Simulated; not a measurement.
# Run report: CH₅MgSi (charge −1), single-point calculation

The run: single-point calculation of CH₅MgSi, charge −1. Method and program: RKS r2SCAN-D4/def2-TZVPPD.

The geometry is a minimum found at another level. The geometry comes from this level: PBE0-D4/def2-TZVPD.

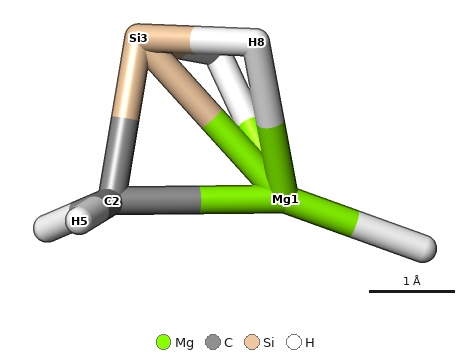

Figure 1. The structure (stick view, seen at a tilt; atoms are numbered from 1 in the order of the input). Sticks mark near contacts. Bond lengths as drawn: C–H 1.10 Å, C–Mg 2.09 Å, C–Si 1.95 Å, H–Mg 1.75 to 2.17 Å, H–Si 1.60 Å and Mg–Si 2.58 Å.

### Results in brief

| quantity | value |
| --- | --- |
| outcome | converged |
| total energy | −14438.7482 eV |
| mean-field energy | −14438.6971 eV |
| dispersion energy | −0.0512 eV |
| SCF solution under orbital rotations | stable |
| hardware | 2 threads of Arm Neoverse V2, 23 GiB of memory available, shared host |
| wall time | 4.8 s (CPU time 9.2 s) |
| peak memory | 0.25 GiB |

### Input
```yaml
crystal:
  periodic: [false, false, false]
  atoms:
    - {symbol: Mg, position_ang: [-1.021796, 0.210095, -0.606047]}
    - {symbol: C, position_ang: [0.630002, 0.805734, 0.523839]}
    - {symbol: Si, position_ang: [0.938880, -1.119583, 0.409470]}
    - {symbol: H, position_ang: [-2.512847, 0.310604, -1.524655]}
    - {symbol: H, position_ang: [0.544347, 1.114865, 1.572165]}
    - {symbol: H, position_ang: [1.474009, 1.351777, 0.086328]}
    - {symbol: H, position_ang: [0.543127, -1.191293, -1.138411]}
    - {symbol: H, position_ang: [-0.595712, -1.482188, 0.677291]}
basis:
  gaussian: {orbitals: "def2-TZVPPD.json"}
total_charge: -1
hamiltonian: {xc: r2scan, dispersion: d4}
```

Run as:
```bash
dft run in.yaml --threads 2 --pin off --events-out ev --progress --plain --max-ram 4352MiB
```

### The program's output
```
Functional definition: r2SCAN
  name "r2SCAN"
  cite "Furness, Kaplan, Ning, Perdew & Sun, J. Phys. Chem. Lett. 11, 8208 (2020) doi:10.1021/acs.jpclett.0c02405"
  cite "Furness, Kaplan, Ning, Perdew & Sun, J. Phys. Chem. Lett. 11, 9248 (2020) doi:10.1021/acs.jpclett.0c03077"
  parent r2scan
  parameter k0 = 0.174
  parameter k1 = 0.065
  parameter a1 = 4.9479
  exchange = r2scan_x(k0 = k0, k1 = k1, a1 = a1)
  correlation = r2scan_c
1082 factors; their error is unknown
mean field evaluation 1: about -14433.9535 eV, gradient 4.2e1 eV
mean field evaluation 2: about -14419.6379 eV, gradient 7.4e1 eV
mean field evaluation 4: about -14438.6847 eV, gradient 3.4e0 eV
mean field evaluation 8: about -14438.6968 eV, gradient 4.0e-1 eV
mean field evaluation 16: about -14438.6970 eV, gradient 1.4e-5 eV
mean field -14438.69704668 eV, -530.6123295651 hartree, gradient 1.4e-5 eV, S^2 0.000000; 0 other end points of the search recorded, 0 dependent functions left out
reference -14438.69707023 eV, -530.6123304306 hartree; 19, 19 occupied and 186, 186 virtual orbitals, 1082 factors
Total energy: -14438.74822201 eV, -530.6142102239 hartree
```
